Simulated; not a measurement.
## Collinear magnetic orders of CeIn3

Wanted: the moments of CeIn3 and the energy of each order that was tried.

Program: an electronic-structure code. Level of theory: PBE with U = 6 eV on Ce f; plane-wave spin-polarised DFT, collinear, default PAW files, self-consistent single point. Results are calculated unless marked as measured.

**What experiment says.**

For CeIn3, cubic AuCu3 type (literature value), “Study of low-energy magnetic excitations in single-crystalline CeIn3 by inelastic neutron scattering” (2003, arxiv:cond-mat/0302487) quotes earlier work: moment (staggered ordered moment per Ce) 0.5 μB [literature value cited in the introduction].

This is a report of a sequence of runs, with most program output left out.

In doubt: a part-filled 4f shell, where there is one, can sit in one of many states (steps 2, 3, 4, 5, 6, 7), so energies may not be the lowest and differences between runs may mislead; couplings from runs with rigid moments are approximate, which bears on exchange couplings and what follows from them; derivatives with an open 4f shell can jump between states (in some of the runs), which bears on fits and elastic values and exchange couplings and what follows from them.

## (1) The starting structure

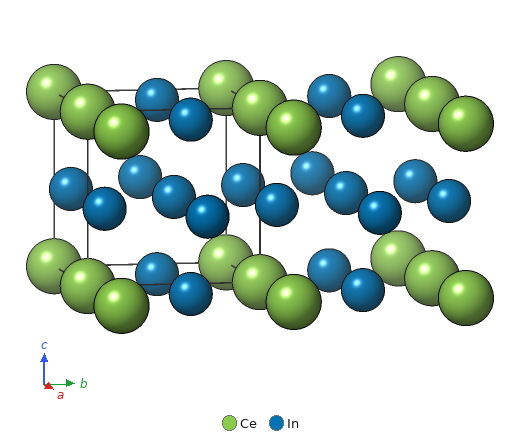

Start, viewed slightly off an axis; cerium green, indium blue. 2×2×1 cells are drawn. Some periodic images of atoms are drawn too.

## (2) Start 1: ferro +

A self-consistent run from these starting moments shows which magnetic state they lead to.

All moments start parallel, the simplest order.

input.yaml reads:

```yaml
crystal:
  lattice:
    - [4.69074, 0.0, 0.0]
    - [0.0, 4.69074, 0.0]
    - [0.0, 0.0, 4.69074]
  atoms:
    - { symbol: Ce, position: [0.0, 0.0, 0.0], spin: 1.0 }
    - { symbol: In, position: [0.0, 0.5, 0.5] }
    - { symbol: In, position: [0.5, 0.0, 0.5] }
    - { symbol: In, position: [0.5, 0.5, 0.0] }
magnetization:
  spin_polarized: true
kpoints:
  mp_grid: { grid: [8, 8, 8] }
hamiltonian:
  xc: pbe
  hubbard: { sites: [{ species: Ce, l: f, u_eff: 6.0 }] }
scf:
  occupations: { method: fermi_dirac, width: 0.1 }
checkpoint:
  write: ground.run
  compress: false
  write_wavefunctions: false
  write_every: 100000
```

Started as:

```bash
$ dft run input.yaml --threads 2 --pin off --max-ram 5120MiB --backend cpu --events-out ev --progress --plain --runs-dir out
```

The job ended after 83 s (2 threads of Arm Neoverse N1, shared host; peak memory 0.74 GiB; 2.7 min of CPU time).

Site moment by atom:

| atom | site moment (μB) |
| --- | --- |
| Ce1 | 0.999 |
| In2 | -0.001 |
| In3 | -0.007 |
| In4 | -0.001 |

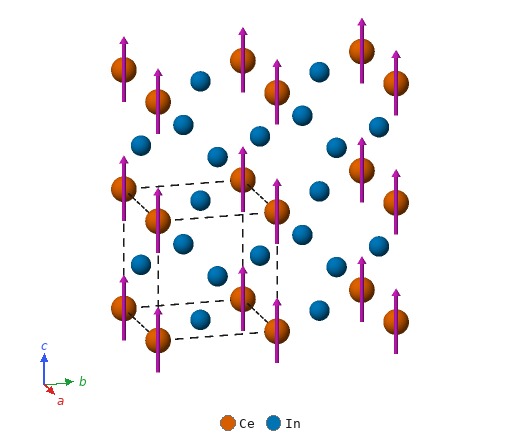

Site moment as arrows, the longest 0.999 μB. Up and down stand for the sign. Arrows give size and sign along the axis of quantisation, drawn up and down the page. 1×2×2 cells are drawn. Some periodic images of atoms are drawn too.

The run ends ferromagnetic, with moments up to 0.999 μB.

## (3) Run 2 (antiferro q=(1/2,1/2,1/2) +−)

Wavevectors q are in fractions of the reciprocal vectors of the first cell as typed.

Now an order with opposed moments, at the same cutoff and smearing.

The shells start from the occupation matrices of the lowest run so far, in the hope that the orders share one orbital state.

The cell is doubled to 8 atoms to hold this order.

input.yaml reads:

```yaml
crystal:
  lattice:
    - [9.38148, 0.0, 0.0]
    - [4.69074, 4.69074, 0.0]
    - [4.69074, 0.0, 4.69074]
  atoms:
    - { symbol: Ce, position: [0.0, 0.0, 0.0], spin: 1.0 }
    - { symbol: Ce, position: [0.5, 0.0, 0.0], spin: -1.0 }
    - { symbol: In, position: [0.5, 0.5, 0.5] }
    - { symbol: In, position: [0.0, 0.5, 0.5] }
    - { symbol: In, position: [0.0, 0.0, 0.5] }
    - { symbol: In, position: [0.5, 0.0, 0.5] }
    - { symbol: In, position: [0.0, 0.5, 0.0] }
    - { symbol: In, position: [0.5, 0.5, 0.0] }
magnetization:
  spin_polarized: true
kpoints:
  mp_grid: { grid: [4, 8, 8] }
hamiltonian:
  xc: pbe
  hubbard:
    occupation_matrices:
      a0_more:
        matrix:
          - [0.0029, 0.0, 0.0, -0.0001, 0.0, 0.0, 0.0]
          - [0.0, 0.0043, 0.0, 0.0, 0.0, 0.001, 0.0]
          - [0.0, 0.0, 0.6179, 0.0, 0.0, 0.0, -0.4763]
          - [-0.0001, 0.0, 0.0, 0.005, 0.0, 0.0, 0.0]
          - [0.0, 0.0, 0.0, 0.0, 0.003, 0.0, 0.0]
          - [0.0, 0.001, 0.0, 0.0, 0.0, 0.0036, 0.0]
          - [0.0, 0.0, -0.4763, 0.0, 0.0, 0.0, 0.3719]
      a0_less:
        matrix:
          - [0.0026, 0.0, 0.0, 0.0, 0.0, 0.0, 0.0]
          - [0.0, 0.0037, 0.0, 0.0, 0.0, 0.0008, 0.0]
          - [0.0, 0.0, 0.0033, 0.0, 0.0, 0.0, -0.0004]
          - [0.0, 0.0, 0.0, 0.0044, 0.0, 0.0, 0.0]
          - [0.0, 0.0, 0.0, 0.0, 0.0028, 0.0, 0.0]
          - [0.0, 0.0008, 0.0, 0.0, 0.0, 0.0033, 0.0]
          - [0.0, 0.0, -0.0004, 0.0, 0.0, 0.0, 0.0031]
    sites:
      - { site: 0, l: f, u_eff: 6.0, starting_ns: [{ spin: up, occupation_matrix: a0_more }, { spin: down, occupation_matrix: a0_less }] }
      - { site: 1, l: f, u_eff: 6.0, starting_ns: [{ spin: up, occupation_matrix: a0_less }, { spin: down, occupation_matrix: a0_more }] }
scf:
  occupations: { method: fermi_dirac, width: 0.1 }
  lower_state_search: "off"
checkpoint:
  write: ground.run
  compress: false
  write_wavefunctions: false
  write_every: 100000
```

It took 2.8 min on 2 threads; peak memory 1.7 GiB; 5.6 min of CPU time.

Site moment by atom:

```
atom  site moment (μB)
 Ce1              1.00
 Ce2             -1.00
 In3              0.00
 In4              0.00
 In5              0.00
 In6              0.00
 In7              0.00
 In8              0.00
```

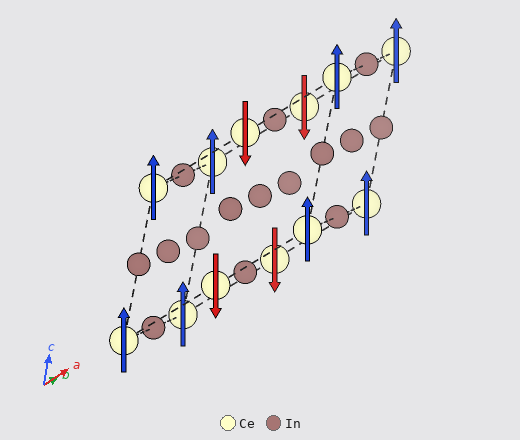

Site moment as arrows, the longest 1.00 μB. Up and down stand for the sign. Arrows give size and sign along the axis of quantisation, drawn up and down the page. The two directions have two colours. Some periodic images of atoms are drawn too.

The run ends antiferromagnetic, with moments up to 1.00 μB, 0.106 meV an atom above the first run in free energy.

## (4) Start 3: antiferro q=(0,1/2,1/2) +−

To compare like with like, the orbital state of the lowest run so far is carried over.

The cell is doubled to 8 atoms to hold this order.

This run holds the same structure in another cell (a 9.381 → 4.691 Å, b 6.634 → 9.381 Å, α 60.0 → 45.0°, β 45.0 → 90.0°, γ 45.0 → 90.0°).

input.yaml, the sections that differ from step 3:

```yaml
crystal:
  lattice:
    - [4.69074, 0.0, 0.0]
    - [0.0, 9.38148, 0.0]
    - [0.0, 4.69074, 4.69074]
  atoms:
    - { symbol: Ce, position: [0.0, 0.0, 0.0], spin: 1.0 }
    - { symbol: Ce, position: [0.0, 0.5, 0.0], spin: -1.0 }
    - { symbol: In, position: [0.0, 0.0, 0.5] }
    - { symbol: In, position: [0.0, 0.5, 0.5] }
    - { symbol: In, position: [0.5, 0.75, 0.5] }
    - { symbol: In, position: [0.5, 0.25, 0.5] }
    - { symbol: In, position: [0.5, 0.25, 0.0] }
    - { symbol: In, position: [0.5, 0.75, 0.0] }
kpoints:
  mp_grid: { grid: [8, 4, 8] }
# magnetization, hamiltonian, scf, checkpoint: as in step 3
```

It took 2.9 min on 2 threads; peak memory 1.7 GiB.

Site moment by atom:

```csv
atom,site moment (μB)
Ce1,1.01
Ce2,-1.01
In3,0.00
In4,0.00
In5,0.00
In6,0.00
In7,0.00
In8,0.00
```

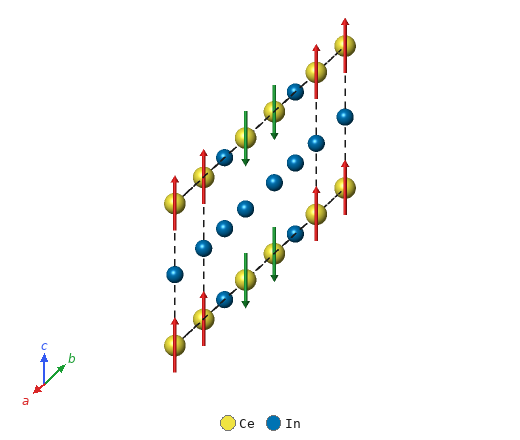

Site moment as arrows, the longest 1.01 μB. Up and down stand for the sign. Arrows give size and sign along the axis of quantisation, drawn up and down the page. The two directions have two colours. Some periodic images of atoms are drawn too.

The run ends antiferromagnetic, with moments up to 1.01 μB, 0.151 meV an atom below the first run in free energy.

## (5) Run 4 (antiferro q=(0,0,1/2) +−)

To compare like with like, the orbital state of the lowest run so far is carried over.

The cell is doubled to 8 atoms to hold this order.

This run holds the same structure in another cell (b 9.381 → 4.691 Å, c 6.634 → 9.381 Å, α 45.0 → 90.0°).

input.yaml reads:

```yaml
crystal:
  lattice:
    - [4.69074, 0.0, 0.0]
    - [0.0, 4.69074, 0.0]
    - [0.0, 0.0, 9.38148]
  atoms:
    - { symbol: Ce, position: [0.0, 0.0, 0.0], spin: 1.0 }
    - { symbol: Ce, position: [0.0, 0.0, 0.5], spin: -1.0 }
    - { symbol: In, position: [0.0, 0.5, 0.25] }
    - { symbol: In, position: [0.0, 0.5, 0.75] }
    - { symbol: In, position: [0.5, 0.0, 0.25] }
    - { symbol: In, position: [0.5, 0.0, 0.75] }
    - { symbol: In, position: [0.5, 0.5, 0.0] }
    - { symbol: In, position: [0.5, 0.5, 0.5] }
magnetization:
  spin_polarized: true
kpoints:
  mp_grid: { grid: [8, 8, 4] }
hamiltonian:
  xc: pbe
  hubbard:
    occupation_matrices:
      a0_more:
        matrix:
          - [0.0029, 0.0, 0.0, 0.0, 0.0, 0.0, 0.0]
          - [0.0, 0.0043, 0.0, 0.0, 0.0, 0.001, 0.0]
          - [0.0, 0.0, 0.6176, 0.0, 0.0, 0.0, -0.4764]
          - [0.0, 0.0, 0.0, 0.0051, 0.0, 0.0, 0.0]
          - [0.0, 0.0, 0.0, 0.0, 0.003, 0.0, 0.0]
          - [0.0, 0.001, 0.0, 0.0, 0.0, 0.0036, 0.0]
          - [0.0, 0.0, -0.4764, 0.0, 0.0, 0.0, 0.3723]
      a0_less:
        matrix:
          - [0.0026, 0.0, 0.0, 0.0, 0.0, 0.0, 0.0]
          - [0.0, 0.0037, 0.0, 0.0, 0.0, 0.0009, 0.0]
          - [0.0, 0.0, 0.0032, 0.0, 0.0, 0.0, -0.0005]
          - [0.0, 0.0, 0.0, 0.0043, 0.0, 0.0, 0.0]
          - [0.0, 0.0, 0.0, 0.0, 0.0028, 0.0, 0.0]
          - [0.0, 0.0009, 0.0, 0.0, 0.0, 0.0033, 0.0]
          - [0.0, 0.0, -0.0005, 0.0, 0.0, 0.0, 0.0031]
    sites:
      - { site: 0, l: f, u_eff: 6.0, starting_ns: [{ spin: up, occupation_matrix: a0_more }, { spin: down, occupation_matrix: a0_less }] }
      - { site: 1, l: f, u_eff: 6.0, starting_ns: [{ spin: up, occupation_matrix: a0_less }, { spin: down, occupation_matrix: a0_more }] }
scf:
  occupations: { method: fermi_dirac, width: 0.1 }
  lower_state_search: "off"
checkpoint:
  write: ground.run
  compress: false
  write_wavefunctions: false
  write_every: 100000
```

Run time: 2.5 min. Hardware: 2 threads; peak memory 1.8 GiB; 4.9 min of CPU time.

The run ends antiferromagnetic, with moments up to 1.01 μB, 0.101 meV an atom below the first run in free energy.

## (6) Start 5: ferro +

An open shell under U can end in several orbital states, so this order is run again from the occupation matrices of the lowest run so far.

input.yaml: that of step 5 with these lines changed.

```diff
@@ -4,12 +4,8 @@
     - [0.0, 4.69074, 0.0]
-    - [0.0, 0.0, 9.38148]
+    - [0.0, 0.0, 4.69074]
   atoms:
     - { symbol: Ce, position: [0.0, 0.0, 0.0], spin: 1.0 }
-    - { symbol: Ce, position: [0.0, 0.0, 0.5], spin: -1.0 }
-    - { symbol: In, position: [0.0, 0.5, 0.25] }
-    - { symbol: In, position: [0.0, 0.5, 0.75] }
-    - { symbol: In, position: [0.5, 0.0, 0.25] }
-    - { symbol: In, position: [0.5, 0.0, 0.75] }
+    - { symbol: In, position: [0.0, 0.5, 0.5] }
+    - { symbol: In, position: [0.5, 0.0, 0.5] }
     - { symbol: In, position: [0.5, 0.5, 0.0] }
-    - { symbol: In, position: [0.5, 0.5, 0.5] }
 magnetization:
@@ -17,3 +13,3 @@
 kpoints:
-  mp_grid: { grid: [8, 8, 4] }
+  mp_grid: { grid: [8, 8, 8] }
 hamiltonian:
@@ -42,3 +38,2 @@
       - { site: 0, l: f, u_eff: 6.0, starting_ns: [{ spin: up, occupation_matrix: a0_more }, { spin: down, occupation_matrix: a0_less }] }
-      - { site: 1, l: f, u_eff: 6.0, starting_ns: [{ spin: up, occupation_matrix: a0_less }, { spin: down, occupation_matrix: a0_more }] }
 scf:
```

The job ended after 1.8 min (2 threads; peak memory 1 GiB).

The run ends ferromagnetic, with moments up to 0.999 μB.

It ends on the same state as the earlier run of this order.

## (7) Order 6, typed as antiferro q=(1/2,1/2,1/2) +−

The same order again, its shells started from the orbital state of the lowest run.

input.yaml: that of step 6 with these lines changed.

```diff
@@ -2,9 +2,13 @@
   lattice:
-    - [4.69074, 0.0, 0.0]
-    - [0.0, 4.69074, 0.0]
-    - [0.0, 0.0, 4.69074]
+    - [9.38148, 0.0, 0.0]
+    - [4.69074, 4.69074, 0.0]
+    - [4.69074, 0.0, 4.69074]
   atoms:
     - { symbol: Ce, position: [0.0, 0.0, 0.0], spin: 1.0 }
+    - { symbol: Ce, position: [0.5, 0.0, 0.0], spin: -1.0 }
+    - { symbol: In, position: [0.5, 0.5, 0.5] }
     - { symbol: In, position: [0.0, 0.5, 0.5] }
+    - { symbol: In, position: [0.0, 0.0, 0.5] }
     - { symbol: In, position: [0.5, 0.0, 0.5] }
+    - { symbol: In, position: [0.0, 0.5, 0.0] }
     - { symbol: In, position: [0.5, 0.5, 0.0] }
@@ -13,3 +17,3 @@
 kpoints:
-  mp_grid: { grid: [8, 8, 8] }
+  mp_grid: { grid: [4, 8, 8] }
 hamiltonian:
@@ -38,2 +42,3 @@
       - { site: 0, l: f, u_eff: 6.0, starting_ns: [{ spin: up, occupation_matrix: a0_more }, { spin: down, occupation_matrix: a0_less }] }
+      - { site: 1, l: f, u_eff: 6.0, starting_ns: [{ spin: up, occupation_matrix: a0_less }, { spin: down, occupation_matrix: a0_more }] }
 scf:
```

The job ended after 2.7 min (2 threads; peak memory 1.7 GiB; 5.3 min of CPU time).

The run ends antiferromagnetic, with moments up to 1.00 μB, 0.106 meV an atom above the first run in free energy.

It ends on the same state as the earlier run of this order.

## (8) Energies of the orders

Lowest of the starts tried; no proof of the ground state. Ranking, by row:

```
                 typed order        final state  order kept  energy over the lowest (meV an atom)  energy (meV a magnetic atom)  largest moment (μB)  net moment (μB a cell)  atoms
  antiferro q=(0,1/2,1/2) +-  antiferromagnetic         yes                                     0                             0                1.011                       0      8
    antiferro q=(0,0,1/2) +-  antiferromagnetic         yes                                  0.05                         0.201                1.006                       0      8
                     ferro +      ferromagnetic         yes                                 0.151                         0.604                0.999                   1.019      4
antiferro q=(1/2,1/2,1/2) +-  antiferromagnetic         yes                                 0.257                         1.027                1.003                       0      8
```

## (9) Against a Heisenberg model

Couplings from a run on the lowest state (rigid moments), the nearest shells, then any above a tenth of the largest J:

| pair | distance (Å) | mean J (meV) | range within the shell (meV) |
| --- | --- | --- | --- |
| Ce–Ce | 4.69 | 0.0271 | 0.036 |
| Ce–Ce | 6.63 | -0.0362 | 0.063 |
| Ce–Ce | 8.12 | 0.0162 | 0 |
| Ce–Ce | 9.38 | -2.0e-5 | 0.0087 |

With E = −Σ J e·e over ordered pairs, summed pair by pair out to 10.49 Å, the orders cost (meV a magnetic atom):

```csv
typed order,self-consistent,from the couplings
"antiferro q=(0,1/2,1/2) +-",0.0,0.0
"antiferro q=(0,0,1/2) +-",0.2,0.1
ferro +,0.6,0.1
"antiferro q=(1/2,1/2,1/2) +-",1.0,0.8
```

## (10) What came out

- lowest state found: antiferromagnetic (typed antiferro q=(0,1/2,1/2) +−)
- largest site moment in that state: 1.01 μB
- net moment a cell in that state: 0 μB
- next state: antiferromagnetic, 0.201 meV a magnetic atom higher

What this shows: Of the runs that finished, the antiferromagnetic state from the start «antiferro q=(0,1/2,1/2) +−» lies lowest, with moments up to 1.01 μB, 0.20 meV a magnetic atom below the next, another antiferromagnetic state. The two lowest states lie so close that the mesh, the functional or spin–orbit coupling could swap them. The moments on Ce change by no more than 2 % between the orders, so they keep their size. A coupling run on the lowest state with moments reads a negative rotation (-0.79 meV a cell at q = (-0.50, 0.00, -0.50) of its cell, a point of a coarse mesh), so another order, collinear or not, may lie lower; for orders in the ranking the self-consistent energies outweigh this reading. The couplings rank the orders as the self-consistent runs do; the largest miss is 0.474 meV, on an order at 0.604 meV.

What this leaves open: Only free energies at a smearing of 0.1 eV are compared; with states at the Fermi level the differences shift at zero width. Only 4 distinct end states were reached, which is no proof of the ground state: further patterns and wavevectors are not in the ranking. Computed site moments are spin alone, inside a sphere; measured ones hold the orbital part as well. The cell is a database entry; whether it is the phase that this substance takes at low temperature was not checked, so the results belong to this structure alone. The program's own search for lower states was off in the run that this rests on. Compounds of Ce, Sm and Yb can be of mixed valence; a U then imposes a local moment that the real crystal need not have. Open f shells have many stationary orbital fillings and no spin–orbit coupling acts here, so the state need not be the lowest and spin-only moments miss the orbital part.

Comparison with the measured values:

| quantity | measured | PBE with U = 6 eV on Ce f |
| --- | --- | --- |
| moment (Ce) (μB) | 0.5 | 1.01 (+102.1 %) |

Measured values from arxiv:cond-mat/0302487 (2003).

How well it matches: The moment is off by +102.1 %. No cell relaxation is part of this session.

[Logs and program files are shortened in this print: banners, set-up blocks, solver, clock and traceback lines can be left out without a mark of their own.]

[Logs are printed without paths, hosts, clocks, repeated set-up lines and the standing remarks that a program may print on its own settings, such as how far it seeks lower states.]

[Hosts, paths, dates, database ids (printed as entryN), source tags and the programs' standing remarks are cut or masked in the printed files.]

[Where a cell is said to come from a database of computed structures, the database is the Materials Project.]
